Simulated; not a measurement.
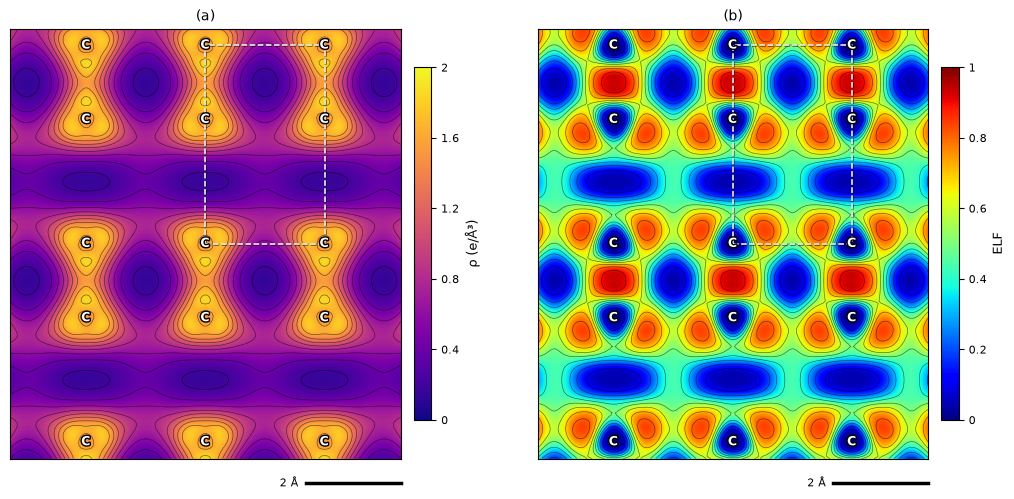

Figure 1: C. (a) valence electron density; (b) ELF on the (001) plane of the calculation cell.

Space group P6₃/mmc; PAW files of the earlier set (soft_1).

Level of theory: DFT PBE, scalar-relativistic, plane waves, PAW.

The density is the valence pseudo-density of a PAW calculation; it isn't the true density close to the nuclei.

Input file:

```
crystal:
  lattice:
    - [-2.5116408742, 0.0, 0.0]
    - [0.0, 0.0, -4.1802949113]
    - [0.0, -4.3502896045, 0.0]
  atoms:
    - { symbol: C, position: [0.5, 0.9372685928, 0.1666666667] }
    - { symbol: C, position: [0.0, 0.9372685928, 0.6666666667] }
    - { symbol: C, position: [0.0, 0.4372685928, 0.3333333333] }
    - { symbol: C, position: [0.5, 0.4372685928, 0.8333333333] }
    - { symbol: C, position: [0.5, 0.5627314072, 0.1666666667] }
    - { symbol: C, position: [0.0, 0.5627314072, 0.6666666667] }
    - { symbol: C, position: [0.0, 0.0627314072, 0.3333333333] }
    - { symbol: C, position: [0.5, 0.0627314072, 0.8333333333] }
basis:
  ecutwfc: 520.0
kpoints:
  mp_grid: { grid: [10, 6, 6] }
hamiltonian:
  xc: pbe
  pseudopotentials: { kind: paw, paw: { folder: soft_1 } }
scf:
  occupations: { method: gaussian, width: 0.05 }
output:
  forces: true
  stress: true
  eigenvalues: true
  write_density: true
  write_potential: true
  elf: true
  volumetric_format: npy
```

Command:

```sh
dft run input.yaml --threads 2 --pin off --max-ram 4096MiB --backend cpu --events-out ev --progress --plain --runs-dir out
```

**What do the fields say about this system?**

Atoms in the plane: C.
Atoms just off the plane (C, 0.7 Å away) can leave unmarked features too.
C–C (1.57 Å): the density is about 1.6 e/Å³ at the midpoint; the ELF peaks at about 0.95 between the atoms: a shared electron pair.
Between the atoms the lowest density in this plane is 0.14 e/Å³.

**Does the calculation make it a metal, or give it a gap?**

It is gapped, with a Kohn–Sham gap of 3.4 eV on the k-point mesh, an upper bound to the gap of this method.

The PBE single point behind this (8 atoms in its input) needed 9.4 s of wall time on 2 threads of Arm Neoverse N1, with a peak memory of 0.38 GiB. The host was shared with other jobs. The program was a development build.
